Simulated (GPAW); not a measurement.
# The Ti K absorption edge of TiAg, by direction of the field

TiAg in the tetragonal space group P4/mmm, a = 2.902 Å and c = 4.077 Å. Nearest to the absorbing atom are eight Ag at 2.89 Å and four Ti at 2.90 Å. GPAW gave the spectrum, with PBE and dipole transitions into the empty bands. One of the 8 atoms of the repeated cell carries a core hole, and the excited electron sits in the lowest empty state. The lines are broadened by a Gaussian of 0.94 eV full width that widens to 3.5 eV at 25 eV.

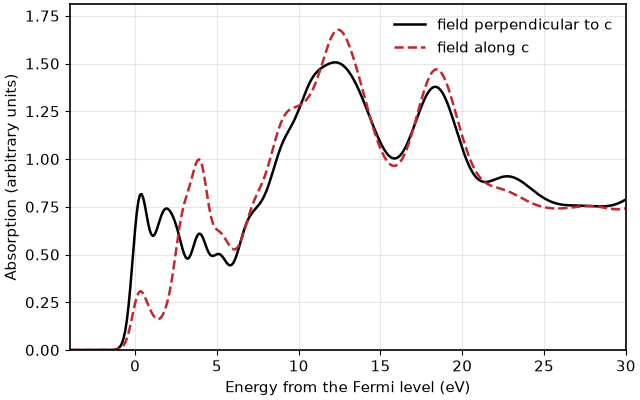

The highest maximum belongs to the field along c, at 12.4 eV; the curve for the field perpendicular to c peaks at 12.2 eV with 90 % of that height. The 1s level is round, so the dependence on direction comes from the empty p states alone. Quadrupole transitions into the 3d states, which add to the pre-edge, are left out. The holes repeat every 5.8 Å, close enough that they may still act on each other.

Values given without a source come from calculations.

What the underlying runs cost (GPAW, PBE, TiAg, cutoff 430 eV), all on 2 MPI ranks of Arm Neoverse V1, shared host:

| run | atoms | k-mesh | spectrum's k-mesh | empty bands | core hole | wall time |
| --- | --- | --- | --- | --- | --- | --- |
| SCF | 2 | 9×9×6 | – | – | – | 12 s |
| core-level spectrum | 8 | 6×6×6 | 6×6×6 | 105 | XCH | 13 min |
